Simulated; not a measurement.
# GaN (F-43m): H_N, q = −1, part 2 of 2

How does the lattice of GaN (F-43m) respond to H_N at charge −1, and which states lie at the filling edge? The model is a cell of 54 host atoms with 1 N taken out and 1 H put in.

Plane-wave PAW DFT, r2SCAN; relaxation and single points of a defect supercell at fixed charge in a uniform background.

So far: The starting structure; Relaxing the atoms, r2SCAN.

## Step 2: Relaxing the atoms, r2SCAN (continued)

Level of this step: plane-wave PAW DFT, r2SCAN; relaxation of all atoms of a defect supercell at fixed charge in a uniform background; PAW set soft_1.

Step by step:

| step | energy less that of the first step (eV) | largest force component (eV/Å) |
| --- | --- | --- |
| 1 | 0.0000 | 1.6012 |
| 2 | -0.9035 | 0.8601 |
| 3 | -1.3009 | 0.5361 |
| 4 | -1.5364 | 0.8742 |
| 5 | -1.8545 | 1.1258 |
| 6 | -2.1443 | 0.6630 |
| 7 | -2.3584 | 0.2407 |
| 8 | -2.4251 | 0.1598 |
| 9 | -2.4420 | 0.1279 |
| 10 | -2.4463 | 0.0618 |
| 11 | -2.4483 | 0.0353 |
| 12 | -2.4463 | 0.0979 |
| 13 | -2.4489 | 0.0094 |

Relaxation step 12 was tried and not accepted.

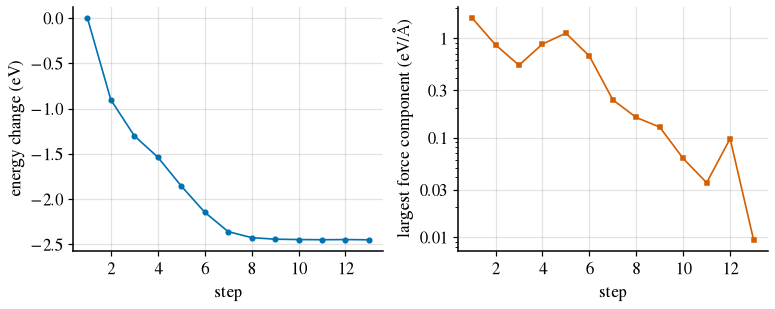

Energy and largest force along the relaxation.

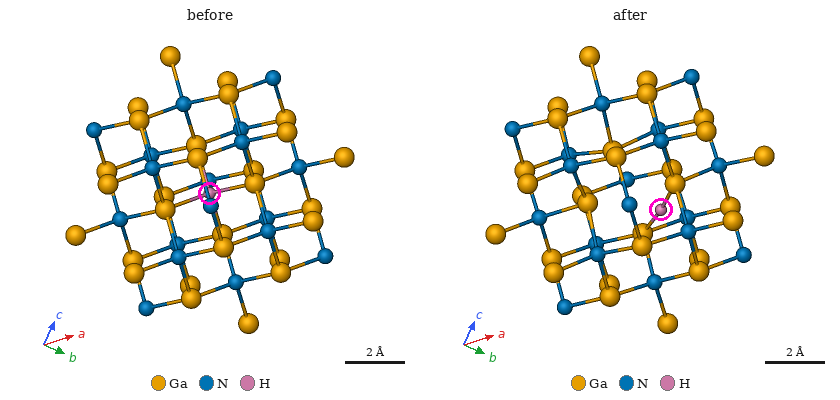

Before and after: the atoms that start within 5 Å of the centre. H28, which moves most, is ringed if it is among them.

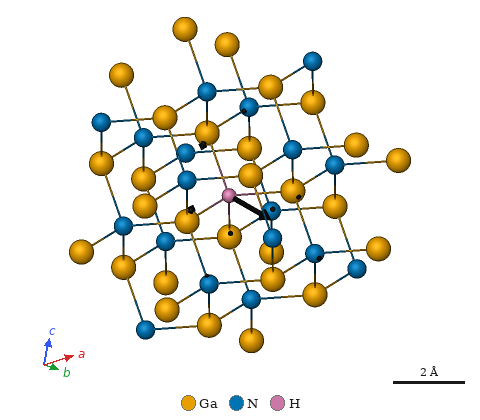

Displacements in the relaxation from the typed sites near the centre, scaled, the mean shift taken out; the longest in the cell stands for 1.24 Å.

The atoms that moved most (Å, from the sites as typed, ahead of the random displacement, the mean shift of all atoms taken out):

| atom | dx | dy | dz | length |
| --- | --- | --- | --- | --- |
| H28 | -0.013 | 0.001 | 1.236 | 1.236 |
| Ga29 | -0.124 | -0.217 | 0.005 | 0.250 |
| Ga27 | 0.127 | 0.211 | 0.000 | 0.246 |
| N26 | 0.054 | 0.057 | -0.045 | 0.090 |
| N30 | -0.053 | -0.055 | -0.045 | 0.088 |
| Ga45 | -0.077 | -0.012 | 0.040 | 0.087 |
| N44 | -0.078 | -0.011 | 0.037 | 0.087 |
| Ga33 | 0.074 | 0.020 | 0.023 | 0.079 |

The largest force component ends at 0.0094 eV/Å, within the tolerance of 0.02 eV/Å. The energy fell by 2.45 eV, counted from the randomly displaced start.

Neighbours of H28 at the end:

| atom | distance (Å) |
| --- | --- |
| Ga45 | 1.629 |
| Ga33 | 1.642 |
| N32 | 2.494 |
| N46 | 2.499 |
| N44 | 2.541 |
| N34 | 2.555 |
| Ga49 | 2.624 |
| Ga51 | 2.635 |

## Step 3: Levels and charges at this geometry

This run also reports how far each state near the gap is spread, and the spin density at the nuclei.

Input file qm1_M1.point/input.yaml:

```yaml
crystal:
  checkpoint: "../qm1_M1.relax.run"
  host: checkpoint
total_charge: -1
basis:
  ecutwfc: 500
  xc_grid: 2
hamiltonian:
  xc: r2scan
  pseudopotentials: { kind: paw, paw: { folder: soft_1 } }
kpoints:
  mp_grid: { grid: [2, 2, 2], shift: [0.5, 0.5, 0.5] }
magnetization:
  spin_polarized: true
  initial_magnetization: 1
  spin_locking: { lock_magnetization: hard }
scf:
  occupations: { method: fixed }
  max_iter: 80
output:
  forces: true
  eigenvalues: true
  charged_corrections:
    epsilon: 6.0
    static_epsilon: 10.56
    defect_position: [0.416667, 0.416667, 0.416667]
  eigenstates: { localisation: true }
  populations: true
  efg: {}
  band_densities: [{ bands: [v1, v1] }, { bands: [c1, c1] }]
  write_density: true
  write_potential: true
  volumetric_format: npy
checkpoint:
  read: "../qm1_M1.relax.run"
  write: "../qm1_M1.point.run"
  compress: false
  write_wavefunctions: false
  write_every: 100000
```

Run with:

```sh
$ dft run input.yaml --threads 4 --pin off --max-ram 15073MiB --backend cpu --events-out ev --progress --plain --runs-dir out
```

Numbers of over 12 decimals in the logs are rounded to 6 here.

What it wrote:

```text
[...]
crystal.checkpoint: the structure is that of <dir>, a `relax` run, at its step 13: its result, under r2scan at a charge of -1 e; 54 atoms read, 0 with a starting moment; crystal.structure_sha256 for this input is
[...]
Crystal: 54 atoms, lattice volume = 614.353 Å³
Basis set: ecut = 500 eV, 15593 PW (Γ), exchange–correlation on 144×144×144 points (8 copies of the dense FFT grid, shifted against one another)
Bands: 296, of which v1, the nominal top of the filled ones, is band 242 counted from 1 (241 counted from 0)
Symmetry: 1 space group operations
[...]
k-points: 4 of 8 (time reversal used)
[...]
Stability of the state it starts from, as read at its close in the collinear treatment: not read, because the mixer in use, unlike msr1, does not test its closes by its own steps (another_mixer); its run was given moments
Starting moments: Σ|m| = 1 μB on 54 of 54 sites; this step starts from the density that it was given
[...]
SCF iter   1: F=—  HF=-112376.800876 eV  |F-HF|=—  |Δ(HF+E_count)|=         —  Δρ=6.30e-7 (↑6.19e-7 ↓6.30e-7)  dr2=9.39e-9  dr2_τ=3.37e-11  dr2_m=4.64e-12  M=1.000 μB ∫|m|=1.145 μB  β_m=1.20  ethr=6.16e-12  ⟨swp⟩=3.4  Hψ=5845  notcnv=0
[...]
SCF iter   2: F=-112376.800876 eV  HF=-112376.800876 eV  |F-HF|=3.39e-9  |Δ(HF+E_count)|=   3.04e-9  Δρ=4.89e-7 (↑4.89e-7 ↓4.89e-7)  dr2=6.08e-9  dr2_τ=1.89e-11  dr2_m=4.57e-13  M=1.000 μB ∫|m|=1.145 μB  ethr=1.94e-12  ⟨swp⟩=5.5  Hψ=9178  notcnv=0
SCF 1 converged in 2 iterations: F = -112376.800876 eV  dr2 = 6.08e-9
[...]
this state was not tested for a lower state beside it, because the mixer in use, unlike msr1, does not test its closes by its own steps (another_mixer; see scf.mixing.algorithm and scf.lower_state_search)
SCF converged after 2 iterations
Magnetization: 1.0000 μB (242.0000 up, 241.0000 down)
Absolute magnetization: 1.1382 μB (∫|ρ↑−ρ↓|, with the PAW one-centre terms)
[...]
Per-site moments (μB) at R_I (Å): [(0.000260239, 0.803051), (0.00229237, 0.801782), (0.00511343, 0.798521), [... 51 left out ...]
Free energy (F): -112376.800876 eV
[...]
Internal energy: -112376.800876 eV  (E = F + TS)
E sigma→0 (E₀):  -112376.800876 eV
Fermi energy:    12.055056 (↑ 12.055056, ↓ 10.512228) eV
[...]
--- Forces (eV/Å), atoms counted from 1 ---
  atom   1  Ga     0.00092214    -0.00263176    -0.00076558
  atom   2  N     -0.00304925    -0.00044091     0.00004912
  [... 7 atoms left out ...]
  atom  10  N      0.00105437     0.00400388     0.00317761
  [... 13 atoms left out ...]
  atom  24  N      0.00009679    -0.00239257    -0.00056852
  [... 1 atom left out ...]
  atom  26  N      0.00240558    -0.00181237    -0.00151478
  atom  27  Ga    -0.00709137     0.00043876    -0.00425657
  atom  28  H      0.00070246     0.00252353     0.00732779
  atom  29  Ga     0.00640062    -0.00190555    -0.00574695
  atom  30  N     -0.00224209     0.00167481    -0.00274332
  [... 2 atoms left out ...]
  atom  33  Ga    -0.00373633     0.00307144     0.00047874
  [... 6 atoms left out ...]
  atom  40  N      0.00131578     0.00145897     0.00212102
  [... 4 atoms left out ...]
  atom  45  Ga    -0.00158596    -0.00860365     0.00046943
  [... 9 atoms left out ...]
  max |Σ_I F_I| component: 5.44e-3 eV/Å
--- PAW observables at the nuclei: V_zz in 10²¹ V/m², potentials from the cell's mean, atoms counted from 1 ---
  [... 18 lines on atoms farther from the defect left out ...]
  atom  10  N  V_zz =    -0.512190   η = 0.4283   by run symmetry: allowed
            electrostatic potential = -517.917311 V   contact ρ = 1412.695056 e/Å³   contact ρ_s (e/Å³): all electrons -0.001564, valence -0.002934
  [... 26 lines on atoms farther from the defect left out ...]
  atom  24  N  V_zz =    -0.523711   η = 0.3609   by run symmetry: allowed
[...]
atom  26  N  V_zz =    +1.602360   η = 0.4142   by run symmetry: allowed
[...]
atom  27  Ga V_zz =    +4.356200   η = 0.3305   by run symmetry: allowed
[...]
atom  28  H  V_zz =    +1.584337   η = 0.0101   by run symmetry: allowed
[...]
atom  29  Ga V_zz =    +4.339190   η = 0.3825   by run symmetry: allowed
[...]
atom  30  N  V_zz =    +1.598419   η = 0.4230   by run symmetry: allowed
[...]
atom  33  Ga V_zz =    +5.857689   η = 0.8147   by run symmetry: allowed
[...]
atom  40  N  V_zz =    -0.415118   η = 0.7785   by run symmetry: allowed
[...]
atom  45  Ga V_zz =    +6.162237   η = 0.7811   by run symmetry: allowed
[...]
--- Charged-cell corrections in eV (Makov–Payne, q = -1.000 e, ε = 6.000 of the electrons, 10.560 with the ions) ---
[...]
E_corr1          = +0.407697  (monopole, q²α_M/2εL)
  F Makov-Payne    = n/a  (the rows are of the electrons' constant alone; dft place-levels tells what screens the charge)
[...]
--- Band table (eV; the first three rows and the last of 8) ---
[...]
[... further k-points left out ...]
--- Löwdin populations: 54 sites ---
  site symbol       q [e]    m [muB]
     0     Ga     12.1773     0.0013
     1      N      5.8173     0.0026
  [... 7 atoms left out ...]
     9      N      5.8076    -0.0010
  [... 13 atoms left out ...]
    23      N      5.8064    -0.0005
  [... 1 atom left out ...]
    25      N      5.7911     0.0217
    26     Ga     12.5044     0.0832
    27      H      1.1546    -0.0090
    28     Ga     12.5081     0.0798
    29      N      5.7914     0.0226
  [... 2 atoms left out ...]
    32     Ga     12.3735     0.2052
  [... 6 atoms left out ...]
    39      N      5.8054     0.0523
  [... 4 atoms left out ...]
    44     Ga     12.3676     0.1937
  [... 9 atoms left out ...]
  spilling = 0.001699 (of n_electrons = 483.000000)
--- Band densities, each state counted as filled ---
  window                                       electrons  max residual (eV)  cut levels
  bands: [v1, v1]                    1.000000 + 1.000000             2.1e-5           0
  bands: [c1, c1]                    1.000000 + 1.000000             2.1e-5           0
```

The job ended after 1.9 min (4 threads of Arm Neoverse V1, shared host; peak memory 4.7 GiB).

From eigenstates.tsv, first k-point; energies on the run's zero. The participation number counts the atoms that a state is spread over, of 54; bands count from 0.

| spin | band | energy (eV) | occupation | participation | largest share on | share |
| --- | --- | --- | --- | --- | --- | --- |
| down | 235 | 8.604 | 1.00 | 34.5 | N36 | 0.06 |
| down | 236 | 8.770 | 1.00 | 29.8 | N22 | 0.07 |
| down | 237 | 8.779 | 1.00 | 29.3 | N10 | 0.07 |
| down | 238 | 9.149 | 1.00 | 30.4 | N14 | 0.05 |
| down | 239 | 9.169 | 1.00 | 31.1 | N36 | 0.05 |
| down | 240 | 10.512 | 1.00 | 11.5 | Ga27 | 0.17 |
| down | 241 | 12.295 | 0.00 | 49.9 | Ga29 | 0.05 |
| down | 242 | 13.001 | 0.00 | 17.7 | Ga33 | 0.11 |
| down | 243 | 13.131 | 0.00 | 19.7 | Ga29 | 0.10 |
| down | 244 | 13.692 | 0.00 | 37.8 | Ga27 | 0.08 |
| down | 245 | 13.989 | 0.00 | 50.1 | Ga13 | 0.03 |
| up | 236 | 8.743 | 1.00 | 31.3 | N54 | 0.06 |
| up | 237 | 8.758 | 1.00 | 28.6 | N24 | 0.07 |
| up | 238 | 9.132 | 1.00 | 30.0 | N14 | 0.05 |
| up | 239 | 9.148 | 1.00 | 30.5 | N36 | 0.05 |
| up | 240 | 10.418 | 1.00 | 11.8 | H28 | 0.16 |
| up | 241 | 12.055 | 1.00 | 20.0 | Ga29 | 0.10 |
| up | 242 | 12.376 | 0.00 | 39.8 | Ga45 | 0.07 |
| up | 243 | 13.005 | 0.00 | 20.5 | Ga29 | 0.12 |
| up | 244 | 13.546 | 0.00 | 31.6 | Ga27 | 0.09 |
| up | 245 | 13.943 | 0.00 | 50.5 | Ga25 | 0.03 |
| up | 246 | 14.054 | 0.00 | 47.9 | Ga53 | 0.04 |

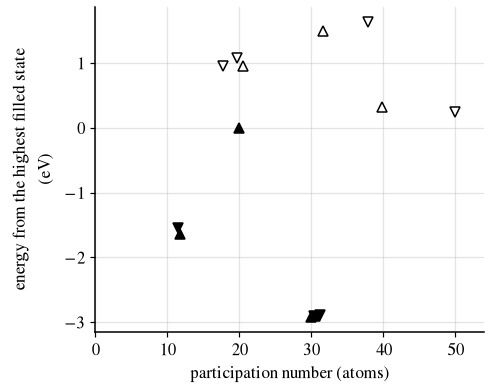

States next to the filling edge at the first k-point: energy against spread. Filled marks are occupied, open marks empty; triangles up and down are the spins.

Under r2SCAN at the first k-point of a 2×2×2 shifted mesh, the highest filled state is spin up, spread over 20 of 54 atoms, and the lowest empty one, 0.24 eV above it, is spin down, spread over 50 of 54 atoms.

Valence electrons by atom (Löwdin), nearest atoms first, with the excess over far atoms of the same element, which can also hold differences between inequivalent host sites (the log counts sites from 0):

| atom | distance from the centre (Å) | electrons | excess |
| --- | --- | --- | --- |
| H28 | 1.24 | 1.155 | - |
| Ga29 | 1.75 | 12.508 | 0.327 |
| Ga27 | 1.76 | 12.504 | 0.323 |
| Ga33 | 2.00 | 12.373 | 0.192 |
| Ga45 | 2.01 | 12.368 | 0.187 |
| N26 | 3.10 | 5.791 | -0.024 |
| N30 | 3.11 | 5.791 | -0.024 |
| N24 | 3.18 | 5.806 | -0.009 |

The largest moments in the atoms' spheres: N16 0.05, N40 0.04, N34 0.04, N44 0.04, N22 0.03, N12 0.03 μB.

Isotropic hyperfine couplings from the contact spin densities (Fermi contact term with core polarisation, no dipolar part), the largest:

| atom | isotope | distance from the centre (Å) | contact spin density (e/Å³) | A (MHz) |
| --- | --- | --- | --- | --- |
| Ga33 | 69Ga | 2.00 | 7.09 | 1130.0 |
| Ga45 | 69Ga | 2.01 | 6.34 | 1010.3 |
| Ga27 | 69Ga | 1.76 | 2.11 | 336.5 |
| Ga29 | 69Ga | 1.75 | 1.60 | 255.8 |
| Ga3 | 69Ga | 4.90 | 0.837 | 133.4 |
| Ga25 | 69Ga | 4.90 | 0.581 | 92.7 |
| Ga21 | 69Ga | 4.87 | 0.509 | 81.1 |
| Ga7 | 69Ga | 4.87 | 0.322 | 51.3 |
| N16 | 14N | 3.21 | 0.744 | 35.6 |
| N40 | 14N | 3.19 | 0.702 | 33.6 |

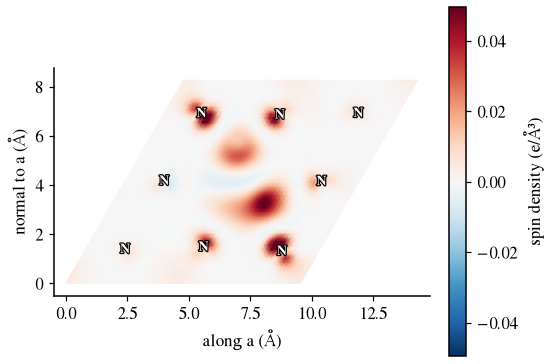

Spin density in the ac plane at fractional y = 0.417, through the centre, with atoms of N within 0.45 Å of it.

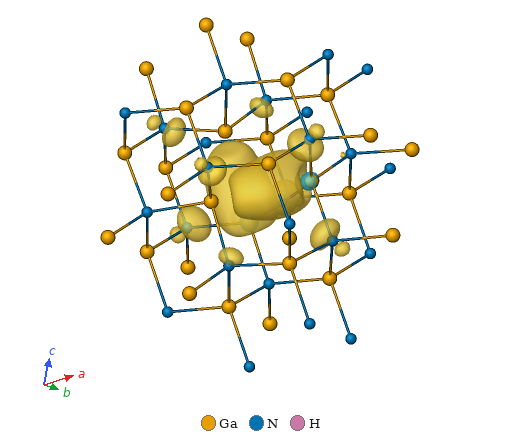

Surfaces of spin density = ±0.022 e/Å³, which hold about 50 % of the integral of its size. The two colours are the two signs. Atoms within 5.5 Å of the centre are drawn.

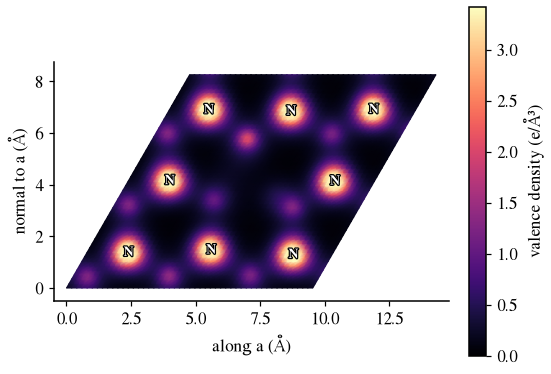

Valence density in the ac plane at fractional y = 0.417, through the centre, with atoms of N within 0.45 Å of it. It is the smooth field of the valence electrons, not physical close to the nuclei.

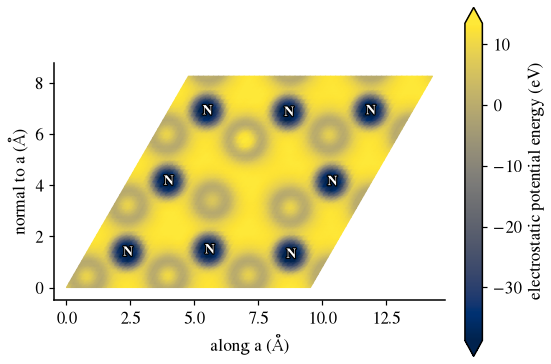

Electrostatic potential energy in the ac plane at fractional y = 0.417, through the centre, with atoms of N within 0.45 Å of it. With pseudopotentials it is smooth inside the atoms' cores, unlike the true potential.

From the caveats of place-levels on the r2SCAN run of this state at a 2×2×2 shifted mesh, each cut to its opening words:

- charge −1 (1 μB): it parts from the run at its places by a charge that spreads by about 1.4 Å along one vector (1.3 Å or more is wide), by its potential at epsilon 6, taken for [...]
- charge −1 (1 μB): a band-filling correction moves a carrier to the host's band edge, which changes its energy by -0.508 eV
- charge −1 (1 μB): its alignment with the host at atomic sites is doubtful: the mean over the far sites moves by +0.0630 eV from their farther parts to their nearer, more than [...]
- charge −1 (1 μB): flagged: stability check not made

## Step 4: Results

```json
{"charge": "−1", "total moment": "1.00 μB, locked in the input", "energy gained in the first finished relaxation of this state as set up": "2.45 eV, from the randomly displaced start", "largest displacement from the ideal sites": "1.24 Å", "neighbours of H28": "Ga 1.63, Ga 1.64, N 2.49, N 2.50, N 2.54, N 2.56 Å", "move of H28 off its site": "1.24 Å", "highest filled state at the first k-point": "spin up, spread over 20 of 54 atoms", "lowest empty state at the first k-point": "0.24 eV above it, spin down, spread over 50 of 54 atoms"}
```

**Reading.** At charge −1 the cell relaxes by 2.45 eV from its start (a figure that depends in part on that start) in its first finished relaxation; after the last one (r2SCAN) atoms stand up to 1.24 Å from the ideal sites; at the first k-point the highest filled state is spread over 20 of 54 atoms and the lowest empty one lies 0.24 eV above it. place-levels (r2SCAN) holds charge −1 at 1 μB, and puts (0/−1) at 2.54 eV (with band filling) above the valence top, with a gap of 2.17 eV. The energy fell by 2.449 eV from the randomly displaced start; against the sites as typed, H28 ends farthest off, by 1.24 Å, once the mean shift is taken out. H28 ends 1.24 Å from where it was put, so the defect's name tells the start alone. Against a neutral run at the same places, place-levels reads the difference in charge as wide (1.38 Å where it is widest against the cell, wide from 1.35 Å); the carrier so read can be that of either run. Under r2SCAN at a 2×2×2 shifted mesh, the place-levels run that reads this state adds a band-filling term of -0.51 eV, which it does where it finds carriers beyond a band edge of the host. Under r2SCAN the spin or a carrier reads as spread out; as far as it is, those hyperfine couplings shrink as the cell grows and aren't those of a centre alone. Keep in mind: r2SCAN makes the gap too small and tends to spread out bound carriers.

[Logs are printed without paths, hosts, clocks, repeated set-up lines and the standing remarks that a program may print on its own settings, such as how far it seeks lower states.]

[Hosts, paths, dates, database ids (printed as entryN), source tags and the programs' standing remarks are cut or masked in the printed files.]

[A defect's name tells the site on which it was built; relaxed atoms can leave that site.]

[For some hosts the program warned that the k-mesh of the response run may be too coarse for force constants and the static dielectric constant; such warnings are not shown here.]
